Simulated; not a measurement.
# AsH₃O₂: one molecule under many settings

Aim: run AsH₃O₂ under a spread of inputs, and see what each costs and gives.

The runs use an electronic-structure code, Gaussian basis; the settings change from run to run.

## (1) The molecule

The geometry comes from an earlier relaxation with PBE0-D4 in a triple-zeta def2 set; it is a stationary point.

6 atoms, charge 0, spin multiplicity 1.

Atoms are counted from 1 here; the program's logs count them from 0.

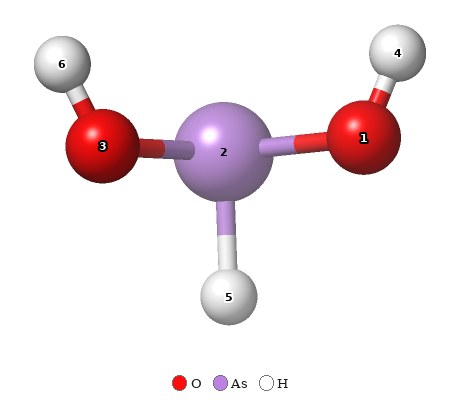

The geometry (oxygen red, arsenic purple, hydrogen white); atoms are numbered from 1 in the order of the file.

## (2) PBE0-DH/def2-SVP

in.yaml

```yaml
crystal:
  periodic: [false, false, false]
  atoms:
    - {symbol: O, position_ang: [-1.347808, -0.047311, -0.475541]}
    - {symbol: As, position_ang: [0.410771, 0.259651, -0.584170]}
    - {symbol: O, position_ang: [0.933265, -0.138063, 1.079377]}
    - {symbol: H, position_ang: [-1.555732, -0.875551, -0.916064]}
    - {symbol: H, position_ang: [0.228372, 1.729563, -0.230668]}
    - {symbol: H, position_ang: [1.373233, -0.992288, 1.080866]}
basis:
  gaussian: {orbitals: def2-SVP}
hamiltonian: {xc: {name: PBE0-DH}}
output: {forces: true}
```

Command:

```console
$ dft run in.yaml --threads 2 --pin off --events-out ev --progress --plain --max-ram 4352MiB
```

Standard output:

```text
Functional definition: PBE0-DH
  name "PBE0-DH"
  cite "Brémond & Adamo, J. Chem. Phys. 135, 024106 (2011) doi:10.1063/1.3604569"
  cite "Perdew, Burke & Ernzerhof, Phys. Rev. Lett. 77, 3865 (1996) doi:10.1103/PhysRevLett.77.3865"
  parameter a = 1/2
  parameter c = 1/8
  exchange = (1 - a)*pbe_x + a*exact_x
  correlation = (1 - c)*pbe_c + c*(mp2_os + mp2_ss)
729 factors; integrals over basis functions are off by at most 1.1e-3 eV
mean field evaluation 1: about -64950.7749 eV, gradient 5.4e1 eV
mean field evaluation 2: about -64950.9108 eV, gradient 5.4e1 eV
mean field evaluation 4: about -64955.9772 eV, gradient 2.5e0 eV
mean field evaluation 8: about -64956.0041 eV, gradient 1.9e-1 eV
mean field evaluation 16: about -64956.0042 eV, gradient 4.6e-5 eV
mean field -64956.00421786 eV, -2387.0891262454 hartree, gradient 8.5e-6 eV, S^2 0.000000; 0 other end points of the search recorded, 0 dependent functions left out
11 core orbitals not correlated: weight in the atoms' cores, before any rotation towards them, 1.000 or more for the frozen orbitals, at most 0.000 for the correlated occupied ones
reference -64956.00422963 eV, -2387.0891266780 hartree; 15, 15 occupied and 49, 49 virtual orbitals, 729 factors
second order -20.53650295 eV of doubles, -0.00000000 eV of singles
the calculation of the forces begins
Total energy: -64958.57129250 eV, -2387.1834644984 hartree
Atom 0 at    -1.347808    -0.047311    -0.475541 Å, force     0.138174    -0.046285    -0.097178 eV/Å
Atom 1 at     0.410771     0.259651    -0.584170 Å, force    -0.229254     0.183507     0.346782 eV/Å
Atom 2 at     0.933265    -0.138063     1.079377 Å, force     0.037532    -0.042505    -0.165437 eV/Å
Atom 3 at    -1.555732    -0.875551    -0.916064 Å, force     0.030853     0.052916     0.032552 eV/Å
Atom 4 at     0.228372     1.729563    -0.230668 Å, force     0.061221    -0.203361    -0.101841 eV/Å
Atom 5 at     1.373233    -0.992288     1.080866 Å, force    -0.038526     0.055728    -0.014877 eV/Å
Dipole moment:     0.215001    -0.397276    -0.338711 e Å
```

Run time: 3.3 s. Hardware: 2 threads of Arm Neoverse V1, shared host.

Largest force 0.454 eV/Å, dipole 2.71 D.

## (3) B3LYP/cc-pVTZ

Set apart from the defaults: D4 dispersion.

in.yaml: that of step 2 with these lines changed.

```diff
@@ -10,4 +10,3 @@
 basis:
-  gaussian: {orbitals: def2-SVP}
-hamiltonian: {xc: {name: PBE0-DH}}
-output: {forces: true}
+  gaussian: {orbitals: cc-pVTZ}
+hamiltonian: {xc: {name: B3LYP}, dispersion: d4}
```

Launched as before.

Standard output:

```text
Functional definition: B3LYP
  name "B3LYP"
  cite "Stephens, Devlin, Chabalowski & Frisch, J. Phys. Chem. 98, 11623 (1994) doi:10.1021/j100096a001"
  cite "Becke, Phys. Rev. A 38, 3098 (1988) doi:10.1103/PhysRevA.38.3098"
  cite "Lee, Yang & Parr, Phys. Rev. B 37, 785 (1988) doi:10.1103/PhysRevB.37.785"
  cite "Vosko, Wilk & Nusair, Can. J. Phys. 58, 1200 (1980) doi:10.1139/p80-159"
  parameter a0 = 0.2
  parameter ax = 0.72
  parameter ac = 0.81
  exchange = (1 - a0 - ax)*slater_x + ax*b88_x + a0*exact_x
  correlation = (1 - ac)*vwn_rpa_c + ac*lyp_c
922 factors; their error is unknown
mean field evaluation 1: about -64979.0900 eV, gradient 7.8e1 eV
mean field evaluation 2: about -64946.5033 eV, gradient 1.5e2 eV
mean field evaluation 4: about -64988.3980 eV, gradient 3.1e0 eV
mean field evaluation 8: about -64988.4240 eV, gradient 2.9e-2 eV
mean field evaluation 16: about -64988.7542 eV, gradient 3.5e-5 eV
mean field -64988.75424326 eV, -2388.2926674799 hartree, gradient 3.5e-5 eV, S^2 0.000000; 0 other end points of the search recorded, 0 dependent functions left out
reference -64988.75444478 eV, -2388.2926748858 hartree; 26, 26 occupied and 119, 119 virtual orbitals, 922 factors
Total energy: -64988.89478595 eV, -2388.2978323286 hartree
```

Wall time 2.1 s (2 threads of Arm Neoverse V1, shared host); peak memory 0.28 GiB.

## (4) revPBE0/STO-3G

This run has charge +1, multiplicity 2, relativity set to scalar, high accuracy.

in.yaml: that of step 3 with these lines changed.

```diff
@@ -10,3 +10,6 @@
 basis:
-  gaussian: {orbitals: cc-pVTZ}
-hamiltonian: {xc: {name: B3LYP}, dispersion: d4}
+  gaussian: {orbitals: STO-3G}
+total_charge: 1
+magnetization: {spin_polarized: true, initial_magnetization: 1}
+hamiltonian: {xc: {name: revPBE0}, pseudopotentials: {relativity: scalar}}
+accuracy: high
```

The command is unchanged.

Standard output:

```text
Functional definition: revPBE0
  name "revPBE0"
  cite "Zhang & Yang, Phys. Rev. Lett. 80, 890 (1998) doi:10.1103/PhysRevLett.80.890"
  cite "Adamo & Barone, J. Chem. Phys. 110, 6158 (1999) doi:10.1063/1.478522"
  cite "Perdew, Burke & Ernzerhof, Phys. Rev. Lett. 77, 3865 (1996) doi:10.1103/PhysRevLett.77.3865"
  parameter a = 0.25
  parameter kappa = 1.245
  parameter beta = 0.06672455060314922
  exchange = (1 - a)*pbe_x(kappa = kappa, mu = beta*pi^2/3) + a*exact_x
  correlation = pbe_c(beta = beta)
511 factors; integrals over basis functions are off by at most 3.8e-9 eV
mean field evaluation 1: about -64742.7152 eV, gradient 3.1e1 eV
mean field evaluation 2: about -64729.1164 eV, gradient 5.5e1 eV
mean field evaluation 4: about -64750.8549 eV, gradient 1.5e0 eV
mean field evaluation 8: about -64750.8860 eV, gradient 1.1e-1 eV
mean field evaluation 16: about -64750.8863 eV, gradient 7.7e-5 eV
mean field evaluation 32: about -64750.8265 eV, gradient 2.7e0 eV
mean field -64750.88631183 eV, -2379.5511822328 hartree, gradient 2.3e-8 eV, S^2 0.766184; 2 other end points of the search recorded, 0 dependent functions left out
reference -64750.88631375 eV, -2379.5511823032 hartree; 26, 25 occupied and 5, 6 virtual orbitals, 511 factors
Total energy: -64750.88631375 eV, -2379.5511823032 hartree
Relativity: scalar
```

Run time: 2.2 s. Hardware: 2 threads of Arm Neoverse V1, shared host.

⟨S²⟩ 0.766.

## (5) BLYP/6-31G

This run has atoms shaken by 0.03 Å, D3(BJ) dispersion, high accuracy.

in.yaml

```yaml
crystal:
  periodic: [false, false, false]
  atoms:
    - {symbol: O, position_ang: [-1.340041, -0.078781, -0.474853]}
    - {symbol: As, position_ang: [0.378571, 0.281870, -0.603033]}
    - {symbol: O, position_ang: [0.914048, -0.140470, 1.079267]}
    - {symbol: H, position_ang: [-1.536296, -0.935153, -0.931809]}
    - {symbol: H, position_ang: [0.224598, 1.670576, -0.147096]}
    - {symbol: H, position_ang: [1.352029, -1.003325, 1.083827]}
basis:
  gaussian: {orbitals: 6-31G}
hamiltonian: {xc: {name: BLYP}, dispersion: d3bj}
accuracy: high
```

The command is unchanged.

Standard output:

```text
Functional definition: BLYP
  name "BLYP"
  cite "Becke, Phys. Rev. A 38, 3098 (1988) doi:10.1103/PhysRevA.38.3098"
  cite "Lee, Yang & Parr, Phys. Rev. B 37, 785 (1988) doi:10.1103/PhysRevB.37.785"
  parameter beta = 0.0042
  parameter a = 0.04918
  parameter b = 0.132
  parameter c = 0.2533
  parameter d = 0.349
  exchange = b88_x(beta = beta)
  correlation = lyp_c(a = a, b = b, c = c, d = d)
1036 factors; integrals over basis functions are off by at most 4.7e-9 eV
mean field evaluation 1: about -64962.3399 eV, gradient 7.8e1 eV
mean field evaluation 2: about -64890.3299 eV, gradient 1.9e2 eV
mean field evaluation 4: about -64971.2693 eV, gradient 3.3e1 eV
mean field evaluation 8: about -64973.3323 eV, gradient 2.5e-1 eV
mean field evaluation 16: about -64973.3324 eV, gradient 2.4e-5 eV
mean field -64973.33238140 eV, -2387.7259245099 hartree, gradient 3.0e-8 eV, S^2 0.000000; 0 other end points of the search recorded, 0 dependent functions left out
reference -64973.33242454 eV, -2387.7259260954 hartree; 26, 26 occupied and 27, 27 virtual orbitals, 1036 factors
Total energy: -64973.52237721 eV, -2387.7329067272 hartree
```

Run time: 1.8 s. Hardware: 2 threads of Arm Neoverse V1, shared host.

## (6) wPBEh/STO-3G

This run has coordinates scaled by 0.96.

in.yaml

```yaml
crystal:
  periodic: [false, false, false]
  atoms:
    - {symbol: O, position_ang: [-1.293896, -0.045419, -0.456519]}
    - {symbol: As, position_ang: [0.394340, 0.249265, -0.560804]}
    - {symbol: O, position_ang: [0.895934, -0.132540, 1.036202]}
    - {symbol: H, position_ang: [-1.493503, -0.840529, -0.879421]}
    - {symbol: H, position_ang: [0.219237, 1.660381, -0.221441]}
    - {symbol: H, position_ang: [1.318304, -0.952597, 1.037631]}
basis:
  gaussian: {orbitals: STO-3G}
hamiltonian: {xc: {name: wPBEh}}
output: {forces: true}
```

Same command.

Standard output:

```text
Functional definition: wPBEh
  name "wPBEh"
  cite "Heyd, Scuseria & Ernzerhof, J. Chem. Phys. 118, 8207 (2003) doi:10.1063/1.1564060"
  cite "Krukau, Vydrov, Izmaylov & Scuseria, J. Chem. Phys. 125, 224106 (2006) doi:10.1063/1.2404663"
  cite "Heyd & Scuseria, J. Chem. Phys. 120, 7274 (2004) doi:10.1063/1.1668634"
  cite "Ernzerhof & Perdew, J. Chem. Phys. 109, 3313 (1998) doi:10.1063/1.476928"
  cite "Perdew, Burke & Ernzerhof, Phys. Rev. Lett. 77, 3865 (1996) doi:10.1103/PhysRevLett.77.3865"
  parent pbe
  parameter a = 0.25
  parameter omega = 0.11/bohr
  exchange = wpbe_x - a*pbe_x_sr(omega) + a*exact_x_sr(omega)
  correlation = pbe_c
375 factors; integrals over basis functions are off by at most 3.1e-5 eV
53 factors; integrals over basis functions are off by at most 1.9e-7 eV
mean field evaluation 1: about -64226.5490 eV, gradient 2.2e1 eV
mean field evaluation 2: about -64226.5278 eV, gradient 2.3e1 eV
mean field evaluation 4: about -64228.1912 eV, gradient 1.9e-1 eV
mean field evaluation 8: about -64228.1940 eV, gradient 2.9e-3 eV
mean field -64228.19404721 eV, -2360.3425958015 hartree, gradient 2.0e-5 eV, S^2 0.000000; 0 other end points of the search recorded, 0 dependent functions left out
the calculation of the forces begins
reference -64228.19406488 eV, -2360.3425964506 hartree; 26, 26 occupied and 5, 5 virtual orbitals, 375 factors
Total energy: -64228.19406488 eV, -2360.3425964506 hartree
Atom 0 at    -1.293896    -0.045419    -0.456519 Å, force    -1.407493     4.823829     3.292152 eV/Å
Atom 1 at     0.394340     0.249265    -0.560804 Å, force     2.087741     0.266264    -3.047669 eV/Å
Atom 2 at     0.895934    -0.132540     1.036202 Å, force    -2.284462     4.859614     2.692443 eV/Å
Atom 3 at    -1.493503    -0.840529    -0.879421 Å, force    -1.063902    -5.176766    -2.837696 eV/Å
Atom 4 at     0.219237     1.660381    -0.221441 Å, force    -0.074446     0.556384     0.141560 eV/Å
Atom 5 at     1.318304    -0.952597     1.037631 Å, force     2.742562    -5.329324    -0.240790 eV/Å
Dipole moment:     0.118647    -0.364974    -0.195470 e Å
```

It took 0.7 s on 2 threads of Arm Neoverse V1, shared host.

Largest force 6.007 eV/Å, dipole 2.07 D.

(Part 1 of 2 ends here.)
